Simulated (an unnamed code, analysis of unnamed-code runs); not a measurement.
# V_C in SiC (F-43m), charge 0, part 2 of 2

How does the lattice of SiC (F-43m) respond to V_C at charge 0, and which states lie at the filling edge? The model is a cell of 54 host atoms with 1 C taken out.

unnamed code; plane-wave PAW DFT, PBE; relaxation and single points of a defect supercell.

So far: The starting structure; Geometry, PBE.

## (2) Geometry, PBE (continued)

Level of this step: plane-wave PAW DFT, PBE; relaxation of all atoms of a defect supercell; PAW set soft_1 (unnamed code).

Relaxation path:

| step | energy less that of the first step (eV) | largest force component (eV/Å) |
| --- | --- | --- |
| 1 | 0.0000 | 2.2603 |
| 2 | -1.2699 | 1.1298 |
| 3 | -1.6728 | 0.3618 |
| 4 | -1.7129 | 0.1424 |
| 5 | -1.7223 | 0.0657 |
| 6 | -1.7121 | 0.1920 |
| 7 | -1.7242 | 0.0222 |
| 8 | -1.7243 | 0.0106 |
| 9 | -1.7243 | 0.0402 |
| 10 | -1.7244 | 0.0105 |
| 11 | -1.7250 | 0.0805 |
| 12 | -1.7254 | 0.0911 |
| 13 | -1.7272 | 0.0891 |
| 14 | -1.7286 | 0.0523 |
| 15 | -1.7293 | 0.0421 |
| 16 | -1.7299 | 0.0137 |
| 17 | -1.7300 | 0.0108 |
| 18 | -1.7300 | 0.0049 |

Relaxation steps 6, 9 were tried and not accepted.

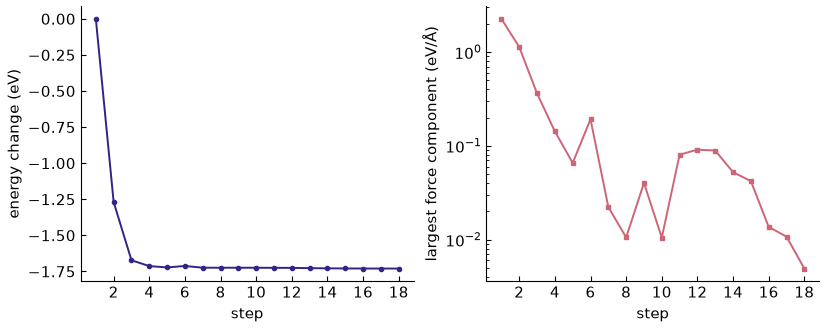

Energy and largest force along the relaxation.

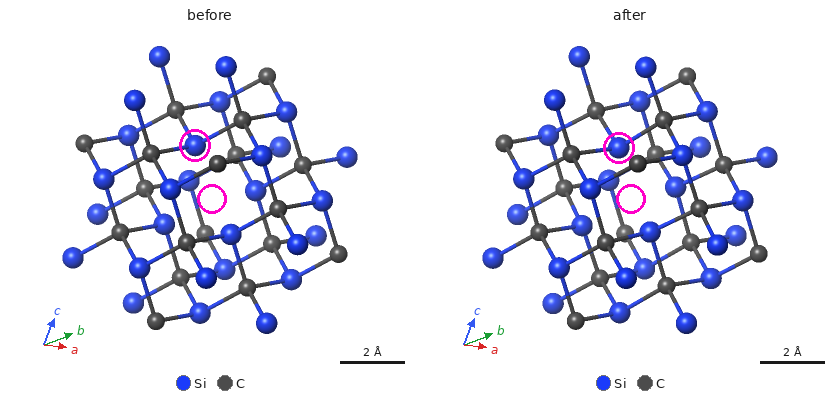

Before and after: the atoms that start within 5 Å of the centre. Si28, which moves most, is ringed if it is among them. A ring with no atom in it marks the empty centre.

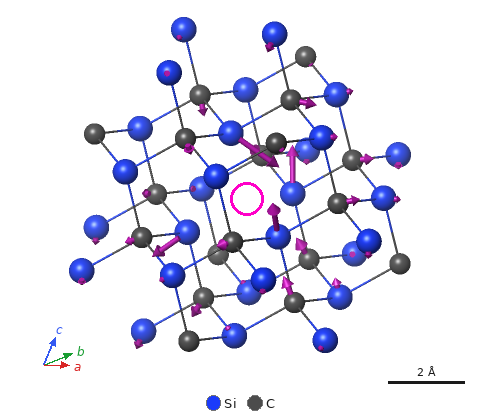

Displacements in the relaxation from the typed sites near the centre, exaggerated, the mean shift taken out; the longest in the cell stands for 0.14 Å. A ring marks the centre wherever it is empty.

The atoms that moved most (Å, from the sites as typed, ahead of the random displacement, the mean shift of all atoms taken out):

| atom | dx | dy | dz | length |
| --- | --- | --- | --- | --- |
| Si28 | -0.022 | -0.022 | 0.134 | 0.138 |
| Si44 | 0.031 | 0.094 | -0.043 | 0.108 |
| Si32 | 0.094 | 0.031 | -0.042 | 0.107 |
| Si27 | -0.060 | -0.060 | -0.048 | 0.098 |
| C43 | 0.036 | 0.017 | -0.041 | 0.057 |
| C31 | 0.017 | 0.036 | -0.040 | 0.057 |
| C29 | 0.008 | 0.008 | 0.049 | 0.050 |
| C26 | -0.031 | -0.031 | -0.005 | 0.044 |

The largest force component ends at 0.0049 eV/Å, within the tolerance of 0.01 eV/Å. The energy fell by 1.73 eV, counted from the randomly displaced start.

Neighbours of the ideal centre at the end:

| atom | distance (Å) |
| --- | --- |
| Si28 | 1.797 |
| Si44 | 1.913 |
| Si32 | 1.913 |
| Si27 | 1.990 |
| C31 | 3.043 |
| C43 | 3.043 |
| C12 | 3.062 |
| C24 | 3.063 |
| C29 | 3.111 |
| C10 | 3.120 |
| C22 | 3.121 |

## (3) Single point

Defect states can disperse in a cell of this size, so the energy is taken again at a 2×2×2 shifted mesh, on the relaxed structure. This run also reports how far each state near the gap is spread, and the spin density at the nuclei.

The sampling is now a 2×2×2 shifted mesh.

Contents of q0_M2.point/input.yaml:

```yaml
crystal:
  checkpoint: "../q0_M2.relax_smeared.run"
  host: checkpoint
basis:
  ecutwfc: 420
  xc_grid: 2
hamiltonian:
  xc: pbe
  pseudopotentials: { kind: paw, paw: { folder: soft_1 } }
kpoints:
  mp_grid: { grid: [2, 2, 2], shift: [0.5, 0.5, 0.5] }
magnetization:
  spin_polarized: true
  initial_magnetization: 2
  spin_locking: { lock_magnetization: hard }
scf:
  occupations: { method: fermi_dirac, width: 0.01 }
  max_iter: 100
output:
  forces: true
  eigenvalues: true
  charged_corrections:
    epsilon: 7.06
    static_epsilon: 10.43
    defect_position: [0.416667, 0.416667, 0.416667]
  eigenstates: { localisation: true }
  populations: true
  efg: {}
  band_densities: [{ bands: [v1, v1] }, { bands: [c1, c1] }]
  write_density: true
  write_potential: true
  volumetric_format: npy
checkpoint:
  read: "../q0_M2.relax_smeared.run"
  write: "../q0_M2.point.run"
  compress: false
  write_wavefunctions: false
  write_every: 100000
```

On the command line:

```bash
dft run input.yaml --threads 4 --pin off --max-ram 7536MiB --backend cpu --events-out ev --progress --plain --runs-dir out
```

Numbers of over 12 decimals in the logs are rounded to 6 here.

What it wrote:

```text
[...]
crystal.checkpoint: the structure is that of <dir>, a `relax` run, at its step 18: its result, under pbe at a charge of 0 e; 53 atoms read, 0 with a starting moment; crystal.structure_sha256 for this input is
[...]
Crystal: 53 atoms, lattice volume = 566.950 Å³
Basis set: ecut = 420 eV, 11017 PW (Γ), exchange–correlation on 128×128×128 points (8 copies of the dense FFT grid, shifted against one another)
Bands: 160, of which v1, the nominal top of the filled ones, is band 106 counted from 1 (105 counted from 0)
Symmetry: 1 space group operations
[...]
k-points: 4 of 8 (time reversal used)
[...]
Stability of the state it starts from, as read at its close in the collinear treatment: not read negative (Ritz values of 1 − χ₀K, real part plus size of imaginary part, from 0.89 to 1.7, by its mixing steps under no symmetry); [...]
Starting moments: Σ|m| = 2 μB on 53 of 53 sites; this step starts from the density that it was given
[...]
iter 1 solved again at ethr=4.20e-4 eV; its pass at ethr=3.10e-3 eV (dr2=8.90e-1 eV) is discarded
[...]
SCF iter   9: F=-23697.828540 eV  HF=-23697.828540 eV  |F-HF|=1.24e-9  |Δ(HF+E_count)|=   7.82e-9  Δρ=3.18e-7 (↑2.86e-7 ↓3.18e-7)  dr2=2.20e-9  dr2_m=1.33e-10  M=2.000 μB ∫|m|=2.037 μB  ethr=7.19e-12  ⟨swp⟩=8.0  Hψ=6256  notcnv=0
SCF 1 converged in 9 iterations: F = -23697.828540 eV  dr2 = 2.20e-9
[...]
SCF converged after 9 iterations
[...]
Magnetization: 2.0000 μB (107.0000 up, 105.0000 down)
Absolute magnetization: 2.0383 μB (∫|ρ↑−ρ↓|, with the PAW one-centre terms)
[...]
Per-site moments (μB) at R_I (Å): [(0.00107525, 0.780789), (0.00138826, 0.779322), (0.00940765, 0.778550), [... 50 left out ...]
Free energy (F): -23697.828540 eV
[...]
Internal energy: -23697.828539 eV  (E = F + TS)
E sigma→0 (E₀):  -23697.828540 eV
Entropy (-TS):   -0.000000 eV (-0.000 meV/atom)
Fermi energy:    10.838525 (↑ 10.990333, ↓ 9.800540) eV
[...]
--- Forces (eV/Å), atoms counted from 1 ---
  atom   1  Si    -0.03178424    -0.03149647    -0.06782085
  atom   2  C      0.02391646     0.02429879    -0.00436192
  [... 7 atoms left out ...]
  atom  10  C      0.03669461    -0.01797900     0.15043506
  [... 1 atom left out ...]
  atom  12  C      0.13810706     0.20115712     0.24113066
  [... 11 atoms left out ...]
  atom  24  C      0.20173504     0.13545651     0.24250769
  [... 2 atoms left out ...]
  atom  27  Si     0.23032034     0.23315602     0.13857625
  atom  28  Si    -0.27298352    -0.27700388    -0.70577393
  atom  29  C     -0.03093760    -0.03014810    -0.21103306
  [... 1 atom left out ...]
  atom  31  C      0.04662811    -0.09142727     0.02713735
  atom  32  Si    -0.73844889    -0.26936151     0.31827843
  [... 10 atoms left out ...]
  atom  43  C     -0.09172584     0.04703968     0.02702731
  atom  44  Si    -0.26929936    -0.74164674     0.32251294
  [... 9 atoms left out ...]
  max |Σ_I F_I| component: 8.72e-6 eV/Å
--- PAW observables at the nuclei: V_zz in 10²¹ V/m², potentials from the cell's mean, atoms counted from 1 ---
  [... 18 lines on atoms farther from the defect left out ...]
  atom  10  C  V_zz =    +0.350205   η = 0.6475   by run symmetry: allowed
            electrostatic potential = -418.140093 V   contact ρ = 867.964729 e/Å³   contact ρ_s (e/Å³): all electrons +0.196357, valence +0.218202
  [... 2 lines on atoms farther from the defect left out ...]
  atom  12  C  V_zz =    +1.088642   η = 0.0977   by run symmetry: allowed
[...]
atom  24  C  V_zz =    +1.087402   η = 0.0997   by run symmetry: allowed
[...]
atom  27  Si V_zz =    +2.585180   η = 0.0804   by run symmetry: allowed
[...]
atom  28  Si V_zz =    +3.108339   η = 0.5767   by run symmetry: allowed
[...]
atom  29  C  V_zz =    +0.409108   η = 0.1532   by run symmetry: allowed
[...]
atom  31  C  V_zz =    +1.011478   η = 0.2381   by run symmetry: allowed
[...]
atom  32  Si V_zz =    +3.530491   η = 0.5982   by run symmetry: allowed
[...]
atom  43  C  V_zz =    +1.013616   η = 0.2369   by run symmetry: allowed
[...]
atom  44  Si V_zz =    +3.525463   η = 0.6026   by run symmetry: allowed
[...]
--- Band table (eV; the first three rows and the last of 8) ---
[...]
[... further k-points left out ...]
--- Löwdin populations: 53 sites ---
  site symbol       q [e]    m [muB]
     0     Si      3.0043     0.0043
     1      C      4.9220     0.0042
  [... 7 atoms left out ...]
     9      C      4.9012     0.0384
  [... 1 atom left out ...]
    11      C      4.8836     0.0222
  [... 11 atoms left out ...]
    23      C      4.8837     0.0222
  [... 2 atoms left out ...]
    26     Si      3.3160     0.4438
    27     Si      3.3205     0.2054
    28      C      4.9127     0.0526
  [... 1 atom left out ...]
    30      C      4.8780     0.0057
    31     Si      3.2823     0.2835
  [... 10 atoms left out ...]
    42      C      4.8779     0.0057
    43     Si      3.2824     0.2830
  [... 9 atoms left out ...]
  spilling = 0.009798 (of n_electrons = 212.000000)
--- Band densities, each state counted as filled ---
  window                                       electrons  max residual (eV)  cut levels
  bands: [v1, v1]                    1.000000 + 1.000000             3.4e-4           0
  bands: [c1, c1]                    1.000000 + 1.000000             2.8e-4           0
```

Wall time 64 s (4 threads of Arm Neoverse V2, shared host); peak memory 2.1 GiB; 4 min of CPU time.

Reading the cycles: dr2 is the Hartree energy of the density residual (eV), the measure of convergence; HF is the Harris–Foulkes estimate of the energy, which meets the free energy F at convergence.

Under PBE at a 2×2×2 shifted mesh the largest force component on this structure is 0.74 eV/Å, so it isn't at rest in these settings.

States next to the filling edge at the first k-point, on the run's own zero (eigenstates.tsv). The participation number counts the atoms that a state is spread over, of 53; bands count from 0.

| spin | band | energy (eV) | occupation | participation | largest share on | share |
| --- | --- | --- | --- | --- | --- | --- |
| down | 99 | 8.340 | 1.00 | 35.2 | C43 | 0.05 |
| down | 100 | 8.365 | 1.00 | 36.9 | C53 | 0.05 |
| down | 101 | 8.456 | 1.00 | 36.2 | C53 | 0.05 |
| down | 102 | 8.488 | 1.00 | 32.4 | C53 | 0.06 |
| down | 103 | 8.902 | 1.00 | 34.6 | C6 | 0.05 |
| down | 104 | 8.919 | 1.00 | 34.9 | C6 | 0.05 |
| down | 105 | 11.235 | 0.00 | 11.5 | Si27 | 0.24 |
| down | 106 | 11.550 | 0.00 | 31.6 | Si32 | 0.09 |
| down | 107 | 11.666 | 0.00 | 48.7 | Si28 | 0.03 |
| down | 108 | 11.789 | 0.00 | 20.0 | Si32 | 0.13 |
| down | 109 | 11.848 | 0.00 | 43.7 | Si27 | 0.07 |
| up | 100 | 8.339 | 1.00 | 34.7 | C53 | 0.06 |
| up | 101 | 8.432 | 1.00 | 36.3 | C53 | 0.05 |
| up | 102 | 8.461 | 1.00 | 32.5 | C53 | 0.06 |
| up | 103 | 8.883 | 1.00 | 34.1 | C6 | 0.05 |
| up | 104 | 8.895 | 1.00 | 34.2 | C6 | 0.05 |
| up | 105 | 10.648 | 1.00 | 8.4 | Si27 | 0.30 |
| up | 106 | 11.143 | 0.00 | 10.6 | Si32 | 0.19 |
| up | 107 | 11.550 | 0.00 | 39.7 | Si28 | 0.08 |
| up | 108 | 11.563 | 0.00 | 46.7 | Si44 | 0.04 |
| up | 109 | 11.732 | 0.00 | 47.7 | Si27 | 0.05 |
| up | 110 | 11.821 | 0.00 | 18.0 | Si28 | 0.15 |

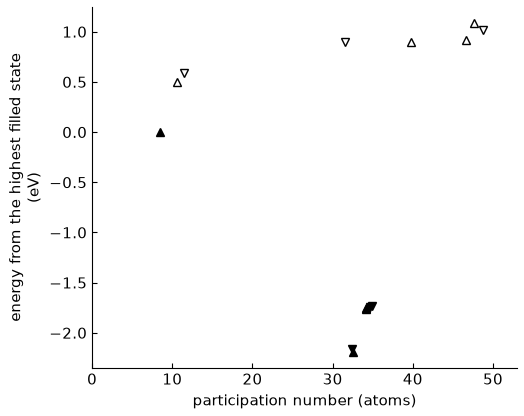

States next to the filling edge at the first k-point: energy against spread. Filled marks are occupied, open marks empty; triangles up and down are the spins.

Under PBE at the first k-point of a 2×2×2 shifted mesh, the highest filled state is spin up, spread over 8 of 53 atoms, and the lowest empty one, 0.49 eV above it, is spin up, spread over 11 of 53 atoms.

Löwdin populations of the atoms near the centre, and their excess over far atoms of the same element, which can also hold differences between inequivalent host sites (the log counts sites from 0):

| atom | distance from the centre (Å) | electrons | excess |
| --- | --- | --- | --- |
| Si28 | 1.80 | 3.321 | 0.316 |
| Si44 | 1.91 | 3.282 | 0.278 |
| Si32 | 1.91 | 3.282 | 0.278 |
| Si27 | 1.99 | 3.316 | 0.312 |
| C31 | 3.04 | 4.878 | -0.042 |
| C43 | 3.04 | 4.878 | -0.042 |
| C12 | 3.06 | 4.884 | -0.037 |
| C24 | 3.06 | 4.884 | -0.036 |

The largest moments in the atoms' spheres: Si27 0.09, Si32 0.06, Si44 0.06, Si28 0.05, C45 0.03, C33 0.03 μB.

Isotropic hyperfine couplings from the contact spin densities (Fermi contact term with core polarisation, no dipolar part), the largest:

| atom | isotope | distance from the centre (Å) | contact spin density (e/Å³) | A (MHz) |
| --- | --- | --- | --- | --- |
| Si27 | 29Si | 1.99 | 2.43 | -160.1 |
| Si32 | 29Si | 1.91 | 1.95 | -128.4 |
| Si44 | 29Si | 1.91 | 1.95 | -128.4 |
| Si28 | 29Si | 1.80 | 1.64 | -107.8 |
| Si19 | 29Si | 4.77 | 0.358 | -23.5 |
| Si7 | 29Si | 4.77 | 0.358 | -23.5 |
| Si3 | 29Si | 4.77 | 0.357 | -23.5 |
| C29 | 13C | 3.11 | 0.270 | 22.5 |
| C12 | 13C | 3.06 | 0.261 | 21.7 |
| C24 | 13C | 3.06 | 0.261 | 21.7 |

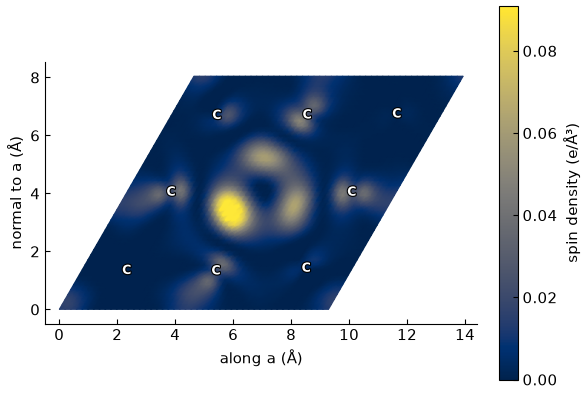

Spin density in the ac plane at fractional y = 0.417, through the centre, with atoms of C within 0.45 Å of it.

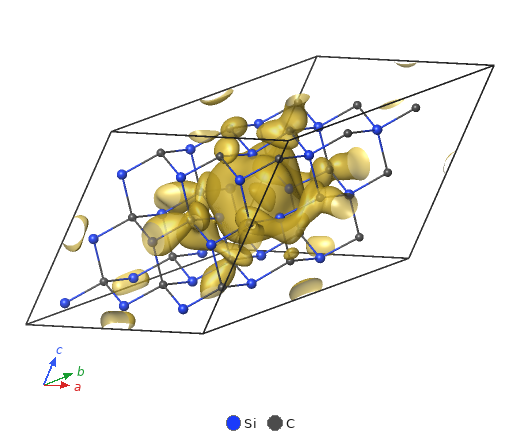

Surface of spin density = 0.0087 e/Å³, which holds about 70 % of the integral of its size.

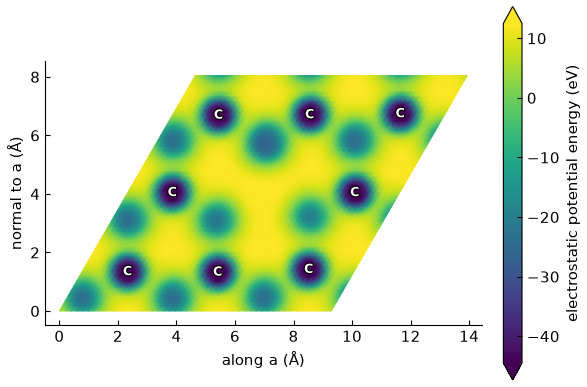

Electrostatic potential energy in the ac plane at fractional y = 0.417, through the centre, with atoms of C within 0.45 Å of it. With pseudopotentials it is smooth inside the atoms' cores, unlike the true potential.

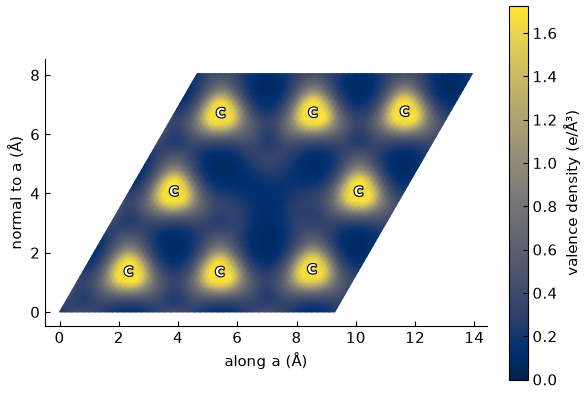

Valence density in the ac plane at fractional y = 0.417, through the centre, with atoms of C within 0.45 Å of it. It is the smooth field of the valence electrons, not physical close to the nuclei.

From the caveats of place-levels on the PBE run of this state at a 2×2×2 shifted mesh, each cut to its opening words:

- charge 0 (2 μB): its moments are held at its close (magnetization.spin_locking), by a field of 0.087 eV a Bohr magneton, and its energy and levels are of the state that this [...]

## (4) Summary of results

| Item | Value |
| --- | --- |
| charge | 0 |
| total moment | 2.00 μB, locked in the input |
| energy over the lowest state of this charge, uncorrected | 0.09 eV |
| energy gained in the first finished relaxation of this state as set up | 1.73 eV, from the randomly displaced start |
| largest displacement from the ideal sites | 0.14 Å |
| atoms nearest to the centre | Si 1.80, Si 1.91, Si 1.91, Si 1.99, C 3.04, C 3.04, C 3.06, C 3.06 Å |
| highest filled state at the first k-point | spin up, spread over 8 of 53 atoms |
| lowest empty state at the first k-point | 0.49 eV above it, spin up, spread over 11 of 53 atoms |

**Reading.** At charge 0 the cell relaxes by 1.73 eV from its start (a figure that depends in part on that start) in its first finished relaxation; after the last one (PBE) atoms stand up to 0.14 Å from the ideal sites; at the first k-point the highest filled state is spread over 8 of 53 atoms and the lowest empty one lies 0.49 eV above it. place-levels (PBE) holds charge 0 at 0 μB (lowest) and 2 μB (0.09 eV over the lowest), and puts (+1/0) at 1.56 eV above the valence top, with a gap of 1.37 eV. Another run of this charge, with another spin or start, lies 0.09 eV lower under PBE at a 2×2×2 shifted mesh, a margin that sampling or further relaxation can turn. The energy fell by 1.730 eV from the randomly displaced start; against the sites as typed, Si28 ends farthest off, by 0.14 Å, once the mean shift is taken out. Keep in mind: PBE makes the gap too small and tends to spread out bound carriers; force components of up to 0.74 eV/Å remain in a run at the final settings.

[Logs are printed without paths, hosts, clocks, repeated set-up lines and the standing remarks that a program may print on its own settings, such as how far it seeks lower states.]

[Hosts, paths, dates, database ids (printed as entryN), source tags and the programs' standing remarks are cut or masked in the printed files.]

[A defect's name tells the site on which it was built; relaxed atoms can leave that site.]

[For some hosts the program warned that the k-mesh of the response run may be too coarse for force constants and the static dielectric constant; such warnings are not shown here.]
